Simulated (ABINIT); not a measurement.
## Elastic calculation of MgS (part 1 of 3)

MgS (Fm-3m, 2 atoms in the cell), computed with Kohn-Sham DFT of a periodic cell, PBEsol, PseudoDojo NC SR PBEsol v0.4.1 standard, no spin polarisation (ABINIT 10.8.3).

The structure derives from an entry of the Crystallography Open Database.

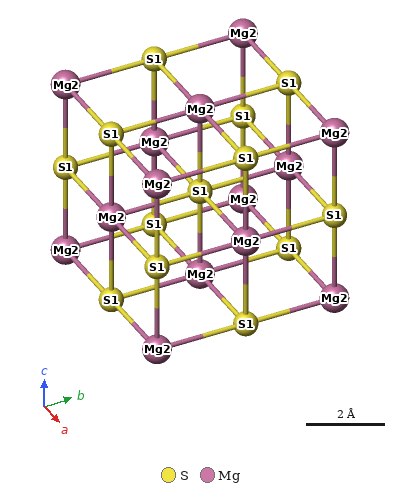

The structure (ball-and-stick view of the cell 4 times as large as that of the calculation, set on its symmetry axes, seen at an oblique angle; atoms are numbered from 1 in the order of the input). An atom can appear more than once, as a periodic image.

### Input
```
# Datasets
ndtset 3

# Pseudopotentials
pp_dirpath "./"
pseudos "S.upf, Mg.upf"

# Structure
acell 3*1.0
rprim
     0.0000000000     4.8978147898     4.8978147898
     4.8978147898     0.0000000000     4.8978147898
     4.8978147898     4.8978147898     0.0000000000
ntypat 2
znucl 16 12
natom 2
typat 1 2
chkprim 0
chksymtnons 0
tolsym 1.0e-6
xred
            1/2            1/2            1/2
            0.0            0.0            0.0

# Plane-wave basis
ecut 1142.878222 eV
ecutsm 0.5

# k points
ngkpt 4 4 4
nshiftk 4
shiftk
     0.5000000000     0.5000000000     0.5000000000
     0.5000000000     0.0000000000     0.0000000000
     0.0000000000     0.5000000000     0.0000000000
     0.0000000000     0.0000000000     0.5000000000

# Exchange and correlation
ixc -116133

# Bands and occupations
nband 8
occopt 1

# SCF cycle
nstep 80
diemac 6.0

# Output
prteig 0
prtebands 0
prtwf 0
prtden 0
prtpot 0

# Dataset 1: ground state
kptopt1 1
tolvrs1 1.0e-15
prtwf1 1

# Dataset 2: derivatives of the wave functions by k
iscf2 -3
rfelfd2 2
rfdir2 1 1 1
getwfk2 1
kptopt2 2
nqpt2 1
qpt2 0.0 0.0 0.0
tolwfr2 1.0e-18
prtwf2 1

# Dataset 3: response at q = 0 to electric field, atomic displacements, strain
rfelfd3 3
rfphon3 1
rfstrs3 3
rfatpol3 1 2
rfdir3 1 1 1
getwfk3 1
getddk3 2
kptopt3 2
nqpt3 1
qpt3 0.0 0.0 0.0
tolvrs3 1.0e-8
```

### File mrgddb.in
```
merged_DDB
MgS
2
runo_DS1_DDB
runo_DS3_DDB
```

### File anaddb.abi
```
ddb_filepath "merged_DDB"
output_file "anaddb.abo"
outdata_prefix "ana"
asr 1
chneut 1
dipdip 1
dieflag 3
enunit 0
elaflag 3
instrflag 1
piezoflag 3
eivec 1
nph1l 1
qph1l 0.0 0.0 0.0 1.0
nph2l 3
qph2l
  1.0 0.0 0.0 0.0
  0.0 1.0 0.0 0.0
  0.0 0.0 1.0 0.0
```

Run on 4 threads of Intel Xeon (Granite Rapids), 128 GiB of memory available, shared host.

Command:
```bash
mpirun --bind-to none -np 4 abinit run.abi > log 2>&1
mrgddb < mrgddb.in > mrgddb.log 2>&1
anaddb anaddb.abi > anaddb.log 2>&1
```

### Output
```
.Version 10.8.3 of ABINIT
 DATASET    1 : space group Fm -3 m (#225); Bravais cF (face-center cubic)
================================================================================
 Values of the parameters that define the memory need for DATASET  1.
     intxc =       0    ionmov =       0      iscf =       7    lmnmax =       6
     lnmax =       6     mgfft =      45  mpssoang =       3    mqgrid =    3001
     natom =       2  nloc_mem =       1    nspden =       1   nspinor =       1
    nsppol =       1      nsym =      48    n1xccc =    2501    ntypat =       2
    occopt =       1   xclevel =       2
       mpw =        3066          nfft =       91125          nkpt =          10
================================================================================
================================================================================

 DATASET    2 : space group Fm -3 m (#225); Bravais cF (face-center cubic)
================================================================================
 Values of the parameters that define the memory need for DATASET  2 (RF).
     intxc =       0      iscf =      -3    lmnmax =       6     lnmax =       6
     mgfft =      45  mpssoang =       3    mqgrid =    3001     natom =       2
  nloc_mem =       1    nspden =       1   nspinor =       1    nsppol =       1
      nsym =      48    n1xccc =    2501    ntypat =       2    occopt =       1
   xclevel =       2
      nfft =       91125          nkpt =         128
================================================================================
================================================================================

 DATASET    3 : space group Fm -3 m (#225); Bravais cF (face-center cubic)
================================================================================
 Values of the parameters that define the memory need for DATASET  3 (RF).
     intxc =       0      iscf =       7    lmnmax =       6     lnmax =       6
     mgfft =      45  mpssoang =       3    mqgrid =    3001     natom =       2
  nloc_mem =       1    nspden =       1   nspinor =       1    nsppol =       1
      nsym =      48    n1xccc =    2501    ntypat =       2    occopt =       1
   xclevel =       2
      nfft =       91125          nkpt =         128
================================================================================
================================================================================

--------------------------------------------------------------------------------
------------- Echo of variables that govern the present computation ------------
--------------------------------------------------------------------------------
 -outvars: echo values of preprocessed input variables --------
            acell      1.0000000000E+00  1.0000000000E+00  1.0000000000E+00 Bohr
              amu      3.20660000E+01  2.43050000E+01
          chkprim           0
      chksymtnons           0
           diemac      6.00000000E+00
             ecut      4.20000000E+01 Hartree
           ecutsm      5.00000000E-01 Hartree
           getddk1          0
           getddk2          0
           getddk3          2
           getwfk1          0
           getwfk2          1
           getwfk3          1
             iscf1          7
             iscf2         -3
             iscf3          7
              ixc     -116133
           jdtset        1    2    3
                       outvar_i_n : Printing only first  50 k-points.
           kptopt1          1
           kptopt2          2
           kptopt3          2
         kptrlatt        4   -4    4     -4    4    4     -4   -4    4
          kptrlen      3.91825183E+01
            natom           2
            nband1          8
            nband2          8
            nband3          8
           ndtset           3
            ngfft          45      45      45
             nkpt1         10
             nkpt2        128
             nkpt3        128
             nqpt1          0
             nqpt2          1
             nqpt3          1
            nstep          80
             nsym          48
           ntypat           2
        optdriver1          0
        optdriver2          1
        optdriver3          1
           prtden           0
        prtebands           0
           prteig           0
            prtwf1          1
            prtwf2          1
            prtwf3          0
           rfelfd1          0
           rfelfd2          2
           rfelfd3          3
           rfphon1          0
           rfphon2          0
           rfphon3          1
           rfstrs1          0
           rfstrs2          0
           rfstrs3          3
            rprim      0.0000000000E+00  4.8978147898E+00  4.8978147898E+00
                       4.8978147898E+00  0.0000000000E+00  4.8978147898E+00
                       4.8978147898E+00  4.8978147898E+00  0.0000000000E+00
           shiftk      5.00000000E-01  5.00000000E-01  5.00000000E-01
          spgroup         225
           tolsym      1.00000000E-06
           tolvrs1     1.00000000E-15
           tolvrs2     0.00000000E+00
           tolvrs3     1.00000000E-08
           tolwfr1     0.00000000E+00
           tolwfr2     1.00000000E-18
           tolwfr3     0.00000000E+00
            typat      1  2
                       outvars : Printing only first  50 k-points.
           xangst      2.5918119682E+00  2.5918119682E+00  2.5918119682E+00
                       0.0000000000E+00  0.0000000000E+00  0.0000000000E+00
            xcart      4.8978147898E+00  4.8978147898E+00  4.8978147898E+00
                       0.0000000000E+00  0.0000000000E+00  0.0000000000E+00
             xred      5.0000000000E-01  5.0000000000E-01  5.0000000000E-01
                       0.0000000000E+00  0.0000000000E+00  0.0000000000E+00
            znucl       16.00000   12.00000

================================================================================

 chkinp: Checking input parameters for consistency, jdtset=   1.

 chkinp: Checking input parameters for consistency, jdtset=   2.

 chkinp: Checking input parameters for consistency, jdtset=   3.

================================================================================
== DATASET  1 ==================================================================

--- !DatasetInfo
iteration_state: {dtset: 1, }
dimensions: {natom: 2, nkpt: 10, mband: 8, nsppol: 1, nspinor: 1, nspden: 1, mpw: 3066, }
cutoff_energies: {ecut:  42.0, pawecutdg:  -1.0, }
electrons: {nelect:   1.60000000E+01, charge:   0.00000000E+00, occopt:   1.00000000E+00, tsmear:   1.00000000E-02, }
meta: {optdriver: 0, ionmov: 0, optcell: 0, iscf: 7, paral_kgb: 0, }
...

 Real(R)+Recip(G) space primitive vectors, cartesian coordinates (Bohr,Bohr^-1):
 R(1)=  0.0000000  4.8978148  4.8978148  G(1)= -0.1020863  0.1020863  0.1020863
 R(2)=  4.8978148  0.0000000  4.8978148  G(2)=  0.1020863 -0.1020863  0.1020863
 R(3)=  4.8978148  4.8978148  0.0000000  G(3)=  0.1020863  0.1020863 -0.1020863
 Unit cell volume ucvol=  2.3498334E+02 bohr^3
 Angles (23,13,12)=  6.00000000E+01  6.00000000E+01  6.00000000E+01 degrees

 getcut: wavevector=  0.0000  0.0000  0.0000  ngfft=  45  45  45
         ecut(hartree)=     42.000   => boxcut(ratio)=   2.17744

--- Pseudopotential description ------------------------------------------------
- pspini: atom type   1  psp file is ./S.upf
  16.00000   6.00000  180301                  znucl, zion, pspdat
12 -116133 2 -1 1146                          pspcod,pspxc,lmax,lloc,mmax
     nproj     2     2     2

- pspini: atom type   2  psp file is ./Mg.upf
  12.00000  10.00000  180301                  znucl, zion, pspdat
12 -116133 1 -1 1510                          pspcod,pspxc,lmax,lloc,mmax
     nproj     2     2     0

   2.86410798E+02                                ecore*ucvol(ha*bohr**3)
--------------------------------------------------------------------------------

================================================================================

--- !BeginCycle
iteration_state: {dtset: 1, }
solver: {iscf: 7, nstep: 80, nline: 4, wfoptalg: 0, }
tolerances: {tolvrs: 1.00E-15, }
...

     iter   Etot(hartree)      deltaE(h)  residm     vres2
 ETOT  1  -70.373900433855    -7.037E+01 2.402E-01 1.560E+02
 ETOT  2  -70.429755996346    -5.586E-02 8.755E-06 1.698E+01
 ETOT  3  -70.431350465012    -1.594E-03 1.382E-05 2.232E-01
 ETOT  4  -70.431362315017    -1.185E-05 9.803E-08 3.122E-03
 ETOT  5  -70.431362549561    -2.345E-07 9.330E-09 5.934E-04
 ETOT  6  -70.431362627506    -7.795E-08 1.219E-09 2.849E-06
 ETOT  7  -70.431362627651    -1.450E-10 1.005E-12 3.470E-08
 ETOT  8  -70.431362627655    -3.723E-12 1.750E-14 7.226E-11
 ETOT  9  -70.431362627660    -4.462E-12 7.481E-17 1.204E-12
 ETOT 10  -70.431362627656     3.467E-12 1.414E-18 1.052E-14
 ETOT 11  -70.431362627660    -4.022E-12 6.234E-21 2.505E-17

 At SCF step   11       vres2   =  2.51E-17 < tolvrs=  1.00E-15 =>converged.

 Cartesian components of stress tensor (hartree/bohr^3)
  sigma(1 1)=  1.93133530E-07  sigma(3 2)=  0.00000000E+00
  sigma(2 2)=  1.93133530E-07  sigma(3 1)=  0.00000000E+00
  sigma(3 3)=  1.93133530E-07  sigma(2 1)=  0.00000000E+00

--- !ResultsGS
iteration_state: {dtset: 1, }
comment   : Summary of ground state results
lattice_vectors:
- [  0.0000000,   4.8978148,   4.8978148, ]
- [  4.8978148,   0.0000000,   4.8978148, ]
- [  4.8978148,   4.8978148,   0.0000000, ]
lattice_lengths: [   6.92656,    6.92656,    6.92656, ]
lattice_angles: [ 60.000,  60.000,  60.000, ] # degrees, (23, 13, 12)
lattice_volume:   2.3498334E+02
convergence: {deltae: -4.022E-12, res2:  2.505E-17, residm:  6.234E-21, diffor: null, }
etotal    :  -7.04313626E+01
entropy   :   0.00000000E+00
fermie    :   1.56791109E-01
cartesian_stress_tensor: # hartree/bohr^3
- [  1.93133530E-07,   0.00000000E+00,   0.00000000E+00, ]
- [  0.00000000E+00,   1.93133530E-07,   0.00000000E+00, ]
- [  0.00000000E+00,   0.00000000E+00,   1.93133530E-07, ]
pressure_GPa:  -5.6822E-03
xred      :
- [  5.0000E-01,   5.0000E-01,   5.0000E-01,  S]
- [  0.0000E+00,   0.0000E+00,   0.0000E+00, Mg]
cartesian_forces: # hartree/bohr
- [ -0.00000000E+00,  -0.00000000E+00,  -0.00000000E+00, ]
- [ -0.00000000E+00,  -0.00000000E+00,  -0.00000000E+00, ]
force_length_stats: {min:   0.00000000E+00, max:   0.00000000E+00, mean:   0.00000000E+00, }
...

 Integrated electronic density in atomic spheres:
 ------------------------------------------------
 Atom  Sphere_radius  Integrated_density
    1        2.00000          3.95984988
    2        2.00000          8.27041700
================================================================================

 ----iterations are completed or convergence reached----

 Mean square residual over all n,k,spin=   23.258E-22; max=  62.341E-22
 reduced coordinates (array xred) for    2 atoms
       0.500000000000      0.500000000000      0.500000000000
       0.000000000000      0.000000000000      0.000000000000
 rms dE/dt=  0.0000E+00; max dE/dt=  0.0000E+00; dE/dt below (all hartree)
    1       0.000000000000      0.000000000000      0.000000000000
    2       0.000000000000      0.000000000000      0.000000000000

 cartesian coordinates (angstrom) at end:
    1      2.59181196822751     2.59181196822751     2.59181196822751
    2      0.00000000000000     0.00000000000000     0.00000000000000

 cartesian forces (hartree/bohr) at end:
    1     -0.00000000000000    -0.00000000000000    -0.00000000000000
    2     -0.00000000000000    -0.00000000000000    -0.00000000000000
 frms,max,avg= 0.0000000E+00 0.0000000E+00   0.000E+00  0.000E+00  0.000E+00 h/b

 cartesian forces (eV/Angstrom) at end:
    1     -0.00000000000000    -0.00000000000000    -0.00000000000000
    2     -0.00000000000000    -0.00000000000000    -0.00000000000000
 frms,max,avg= 0.0000000E+00 0.0000000E+00   0.000E+00  0.000E+00  0.000E+00 e/A
 length scales=  1.000000000000  1.000000000000  1.000000000000 bohr
              =  0.529177210544  0.529177210544  0.529177210544 angstroms
 Fermi (or HOMO) energy (hartree) =   0.15679   Average Vxc (hartree)=  -0.37141
 Eigenvalues (hartree) for nkpt=  10  k points:
 kpt#   1, nband=  8, wtk=  0.09375, kpt= -0.1250 -0.2500  0.0000 (reduced coord)
  -2.57276   -1.35811   -1.35804   -1.35803   -0.28786    0.07347    0.13750    0.13952
 prteigrs : prtvol=0 or 1, do not print more k-points.

--- !EnergyTerms
iteration_state     : {dtset: 1, }
comment             : Components of total free energy in Hartree
kinetic             :  3.78203502810573E+01
hartree             :  2.20968228018520E+01
xc                  : -1.10114511093874E+01
Ewald energy        : -3.85023332156243E+01
psp_core            :  1.21885576568379E+00
local_psp           : -6.54615884967019E+01
non_local_psp       : -1.65920186545395E+01
total_energy        : -7.04313626276602E+01
total_energy_eV     : -1.91653501229201E+03
band_energy         : -1.33398901911742E+01
...

 Cartesian components of stress tensor (hartree/bohr^3)
  sigma(1 1)=  1.93133530E-07  sigma(3 2)=  0.00000000E+00
  sigma(2 2)=  1.93133530E-07  sigma(3 1)=  0.00000000E+00
  sigma(3 3)=  1.93133530E-07  sigma(2 1)=  0.00000000E+00

-Cartesian components of stress tensor (GPa)         [Pressure= -5.6822E-03 GPa]
- sigma(1 1)=  5.68218462E-03  sigma(3 2)=  0.00000000E+00
- sigma(2 2)=  5.68218462E-03  sigma(3 1)=  0.00000000E+00
- sigma(3 3)=  5.68218462E-03  sigma(2 1)=  0.00000000E+00

================================================================================
== DATASET  2 ==================================================================
```
